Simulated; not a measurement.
# C2H6GaS radical: one molecule under many settings

Aim: run C2H6GaS radical under a spread of inputs, and see what each costs and gives.

Program: an electronic-structure code, Gaussian basis. Level of theory: the settings change from run to run. These are calculated values, not measurements.

## 1. The geometry

The geometry comes from an earlier relaxation with PBE0-D4 in a triple-zeta def2 set; it is a stationary point, not always the lowest conformer.

10 atoms, charge 0, spin multiplicity 2.

Atoms are counted from 1 here; the program's logs count them from 0.

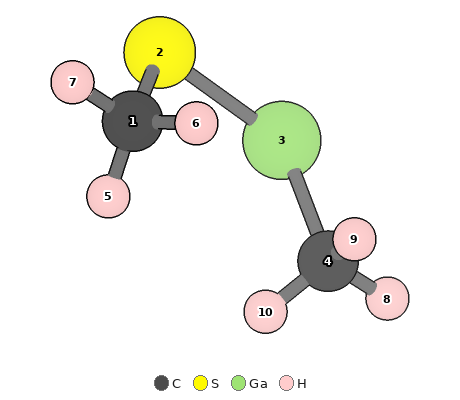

The geometry (carbon dark grey, sulfur yellow, gallium green, hydrogen pink); atoms are numbered from 1 in the order of the file.

Geometry (Å):

```xyz
10
charge 0, multiplicity 2
C    -0.5899    1.4120   -0.8331
S     0.9641    1.8733   -0.0019
Ga    1.5683   -0.0257    0.9897
C     0.3880   -1.6199    0.7594
H    -0.4302    0.6239   -1.5678
H    -1.3470    1.0974   -0.1161
H    -0.9490    2.3022   -1.3504
H     0.7827   -2.4916    1.2791
H    -0.6041   -1.3815    1.1515
H     0.3004   -1.8413   -0.3074
```

## 2. r2SCAN0/aug-cc-pVDZ

This run has atoms shaken by 0.15 Å, density fitting with def2-universal-jkfit, a point charge of -1.00 e beside it.

File in.yaml:

```yaml
crystal:
  periodic: [false, false, false]
  atoms:
    - {symbol: C, position_ang: [-0.393477, 1.495633, -0.823429]}
    - {symbol: S, position_ang: [0.856536, 1.883963, -0.086533]}
    - {symbol: Ga, position_ang: [1.692319, -0.051828, 1.083761]}
    - {symbol: C, position_ang: [0.537994, -1.729027, 0.579406]}
    - {symbol: H, position_ang: [-0.612678, 0.569904, -1.560736]}
    - {symbol: H, position_ang: [-1.532968, 0.972776, 0.048909]}
    - {symbol: H, position_ang: [-0.651322, 2.286076, -1.640588]}
    - {symbol: H, position_ang: [1.024786, -2.444449, 1.372929]}
    - {symbol: H, position_ang: [-0.478246, -1.188347, 1.038265]}
    - {symbol: H, position_ang: [0.087023, -1.984011, -0.249655]}
basis:
  gaussian: {orbitals: aug-cc-pVDZ, fitting: {mean_field: def2-universal-jkfit}, point_charges: [{charge: -1.00, position_ang: [5.505, 0.421, -0.965]}]}
magnetization: {spin_polarized: true, initial_magnetization: 1}
hamiltonian: {xc: {name: r2SCAN0}}
```

Run with:

```sh
> dft run in.yaml --threads 2 --pin off --events-out ev --progress --plain --max-ram 32768MiB --backend cpu
```

Standard output:

```text
Functional definition: r2SCAN0
  name "r2SCAN0"
  cite "Bursch, Neugebauer, Ehlert & Grimme, J. Chem. Phys. 156, 134105 (2022) doi:10.1063/5.0086040"
  cite "Furness, Kaplan, Ning, Perdew & Sun, J. Phys. Chem. Lett. 11, 8208 (2020) doi:10.1021/acs.jpclett.0c02405"
  cite "Furness, Kaplan, Ning, Perdew & Sun, J. Phys. Chem. Lett. 11, 9248 (2020) doi:10.1021/acs.jpclett.0c03077"
  parent r2scan
  parameter a = 0.25
  parameter k0 = 0.174
  parameter k1 = 0.065
  parameter a1 = 4.9479
  exchange = (1 - a)*r2scan_x(k0 = k0, k1 = k1, a1 = a1) + a*exact_x
  correlation = r2scan_c
652 factors; integrals over basis functions are off by at most 4.0e-1 eV
mean field evaluation 1: about -65364.7255 eV, gradient 4.7e1 eV
mean field evaluation 2: about -65349.7490 eV, gradient 6.4e1 eV
mean field evaluation 4: about -65376.6229 eV, gradient 2.4e0 eV
mean field evaluation 8: about -65376.6677 eV, gradient 1.3e-1 eV
mean field evaluation 16: about -65376.6679 eV, gradient 7.6e-4 eV
mean field -65376.66793098 eV, -2402.5482325665 hartree, gradient 2.8e-5 eV, S^2 0.757305; 0 other end points of the search recorded, 0 dependent functions left out
reference -65376.66796817 eV, -2402.5482339331 hartree; 33, 32 occupied and 130, 131 virtual orbitals, 652 factors
Total energy: -65376.66796817 eV, -2402.5482339331 hartree
```

Wall time 12 s (2 threads of AMD EPYC 7R13, shared host); peak memory 0.55 GiB.

⟨S²⟩ 0.757.

## 3. B3LYP5/def2-TZVPP

Options: charge -1, multiplicity 1.

File in.yaml:

```yaml
crystal:
  periodic: [false, false, false]
  atoms:
    - {symbol: C, position_ang: [-0.589852, 1.411958, -0.833079]}
    - {symbol: S, position_ang: [0.964082, 1.873324, -0.001874]}
    - {symbol: Ga, position_ang: [1.568311, -0.025679, 0.989709]}
    - {symbol: C, position_ang: [0.387950, -1.619906, 0.759375]}
    - {symbol: H, position_ang: [-0.430193, 0.623914, -1.567804]}
    - {symbol: H, position_ang: [-1.347032, 1.097420, -0.116106]}
    - {symbol: H, position_ang: [-0.948974, 2.302224, -1.350392]}
    - {symbol: H, position_ang: [0.782658, -2.491579, 1.279139]}
    - {symbol: H, position_ang: [-0.604144, -1.381531, 1.151450]}
    - {symbol: H, position_ang: [0.300391, -1.841345, -0.307419]}
basis:
  gaussian: {orbitals: def2-TZVPP}
total_charge: -1
hamiltonian: {xc: {name: B3LYP5}}
```

Launched as before.

Standard output, cut to the lines that bear on the results:

```text
Functional definition: B3LYP5
  name "B3LYP5"
  cite "Stephens, Devlin, Chabalowski & Frisch, J. Phys. Chem. 98, 11623 (1994) doi:10.1021/j100096a001"
  cite "Becke, Phys. Rev. A 38, 3098 (1988) doi:10.1103/PhysRevA.38.3098"
  cite "Lee, Yang & Parr, Phys. Rev. B 37, 785 (1988) doi:10.1103/PhysRevB.37.785"
  cite "Vosko, Wilk & Nusair, Can. J. Phys. 58, 1200 (1980) doi:10.1139/p80-159"
[...]
1413 factors; their error is unknown
[...]
mean field -65382.61258410 eV, -2402.7666945391 hartree, gradient 4.9e-5 eV, S^2 0.000000; 0 other end points of the search recorded, 0 dependent functions left out
reference -65382.61284615 eV, -2402.7667041692 hartree; 33, 33 occupied and 203, 203 virtual orbitals, 1413 factors
Total energy: -65382.61284615 eV, -2402.7667041692 hartree
```

Wall time 3.9 s (2 threads of AMD EPYC 7R13, shared host); peak memory 0.52 GiB.

## 4. r2SCAN50/6-31G*

Options: a point charge of 0.50 e beside it, D4 dispersion, the search for lower states set to light.

Changes to in.yaml since step 3:

```diff
@@ -14,4 +14,5 @@
 basis:
-  gaussian: {orbitals: def2-TZVPP}
-total_charge: -1
-hamiltonian: {xc: {name: B3LYP5}}
+  gaussian: {orbitals: "6-31G*", point_charges: [{charge: 0.50, position_ang: [4.590, 0.046, -0.622]}]}
+magnetization: {spin_polarized: true, initial_magnetization: 1}
+hamiltonian: {xc: {name: r2SCAN50}, dispersion: d4}
+scf: {lower_state_search: light}
```

The command is unchanged.

Standard output, cut to the lines that bear on the results:

```text
Functional definition: r2SCAN50
  name "r2SCAN50"
  cite "Bursch, Neugebauer, Ehlert & Grimme, J. Chem. Phys. 156, 134105 (2022) doi:10.1063/5.0086040"
  cite "Furness, Kaplan, Ning, Perdew & Sun, J. Phys. Chem. Lett. 11, 8208 (2020) doi:10.1021/acs.jpclett.0c02405"
  cite "Furness, Kaplan, Ning, Perdew & Sun, J. Phys. Chem. Lett. 11, 9248 (2020) doi:10.1021/acs.jpclett.0c03077"
  parent r2scan
[...]
957 factors; integrals over basis functions are off by at most 6.3e-4 eV
[...]
mean field -65373.16139129 eV, -2402.4193696094 hartree, gradient 3.8e-5 eV, S^2 0.755572; 0 other end points of the search recorded, 0 dependent functions left out
reference -65373.16140002 eV, -2402.4193699305 hartree; 33, 32 occupied and 63, 64 virtual orbitals, 957 factors
Total energy: -65373.23222379 eV, -2402.4219726560 hartree
```

It took 5.5 s on 2 threads of AMD EPYC 7R13, shared host; peak memory 0.38 GiB.

⟨S²⟩ 0.756.

## 5. SPW92/def2-mTZVP

Set apart from the defaults: charge +1, multiplicity 1.

Changes to in.yaml since step 4:

```diff
@@ -14,5 +14,4 @@
 basis:
-  gaussian: {orbitals: "6-31G*", point_charges: [{charge: 0.50, position_ang: [4.590, 0.046, -0.622]}]}
-magnetization: {spin_polarized: true, initial_magnetization: 1}
-hamiltonian: {xc: {name: r2SCAN50}, dispersion: d4}
-scf: {lower_state_search: light}
+  gaussian: {orbitals: def2-mTZVP}
+total_charge: 1
+hamiltonian: {xc: {name: SPW92}}
```

Same command.

Standard output:

```text
Functional definition: SPW92
  name "SPW92"
  cite "Dirac, Proc. Camb. Phil. Soc. 26, 376 (1930) doi:10.1017/S0305004100016108"
  cite "Slater, Phys. Rev. 81, 385 (1951) doi:10.1103/PhysRev.81.385"
  cite "Perdew & Wang, Phys. Rev. B 45, 13244 (1992) doi:10.1103/PhysRevB.45.13244"
  exchange = slater_x
  correlation = pw_c
1233 factors; their error is unknown
mean field evaluation 1: about -65207.0253 eV, gradient 1.2e2 eV
mean field evaluation 2: about -65034.1907 eV, gradient 2.3e2 eV
mean field evaluation 4: about -65230.6862 eV, gradient 5.1e1 eV
mean field evaluation 8: about -65237.9558 eV, gradient 9.9e-1 eV
mean field evaluation 16: about -65237.8872 eV, gradient 4.2e-4 eV
mean field -65237.88721801 eV, -2397.4481354338 hartree, gradient 6.8e-5 eV, S^2 0.000000; 1 other end points of the search recorded, 0 dependent functions left out
reference -65237.88725643 eV, -2397.4481368455 hartree; 32, 32 occupied and 82, 82 virtual orbitals, 1233 factors
Total energy: -65237.88725643 eV, -2397.4481368455 hartree
```

It took 1 s on 2 threads of AMD EPYC 7R13, shared host.

## 6. rPW86-PBE/def2-TZVP

This run has a point charge of -1.00 e beside it, D3(BJ) with three-body dispersion.

Changes to in.yaml since step 5:

```diff
@@ -14,4 +14,5 @@
 basis:
-  gaussian: {orbitals: def2-mTZVP}
-total_charge: 1
-hamiltonian: {xc: {name: SPW92}}
+  gaussian: {orbitals: def2-TZVP, point_charges: [{charge: -1.00, position_ang: [4.263, 0.038, 0.618]}]}
+magnetization: {spin_polarized: true, initial_magnetization: 1}
+hamiltonian: {xc: {name: rPW86-PBE}, dispersion: d3bjatm}
+output: {forces: true}
```

Launched as before.

Standard output, cut to the lines that bear on the results:

```text
Functional definition: rPW86-PBE
  name "rPW86-PBE"
  cite "Murray, Lee & Langreth, J. Chem. Theory Comput. 5, 2754 (2009) doi:10.1021/ct900365q"
  cite "Perdew, Burke & Ernzerhof, Phys. Rev. Lett. 77, 3865 (1996) doi:10.1103/PhysRevLett.77.3865"
  parent pbe
[...]
1253 factors; their error is unknown
[...]
mean field -65423.98735462 eV, -2404.2871893110 hartree, gradient 2.9e-5 eV, S^2 0.751539; 0 other end points of the search recorded, 0 dependent functions left out
[...]
reference -65423.98746833 eV, -2404.2871934896 hartree; 33, 32 occupied and 150, 151 virtual orbitals, 1253 factors
Total energy: -65424.21360321 eV, -2404.2955037933 hartree
Atom 0 at    -0.589852     1.411958    -0.833079 Å, force    -0.166637     0.059119    -0.127861 eV/Å
Atom 1 at     0.964082     1.873324    -0.001874 Å, force     0.159174     0.736718    -0.278688 eV/Å
Atom 2 at     1.568311    -0.025679     0.989709 Å, force     2.006232     0.111762     1.033610 eV/Å
Atom 3 at     0.387950    -1.619906     0.759375 Å, force    -0.287177    -0.465759    -0.448687 eV/Å
Atom 4 at    -0.430193     0.623914    -1.567804 Å, force    -0.031262    -0.141992    -0.122992 eV/Å
Atom 5 at    -1.347032     1.097420    -0.116106 Å, force    -0.191238    -0.096992     0.069529 eV/Å
Atom 6 at    -0.948974     2.302224    -1.350392 Å, force    -0.162034     0.104432    -0.129041 eV/Å
Atom 7 at     0.782658    -2.491579     1.279139 Å, force     0.099621    -0.074856     0.070620 eV/Å
Atom 8 at    -0.604144    -1.381531     1.151450 Å, force    -0.142992     0.081948     0.075165 eV/Å
Atom 9 at     0.300391    -1.841345    -0.307419 Å, force    -0.095871    -0.161660    -0.179895 eV/Å
Dipole moment:     0.537275    -0.402874    -0.041434 e Å
```

It took 9.5 s on 2 threads of AMD EPYC 7R13, shared host; peak memory 0.41 GiB.

Largest force 2.260 eV/Å, dipole 3.23 D, ⟨S²⟩ 0.752.

(Continued in part 2 of 2.)
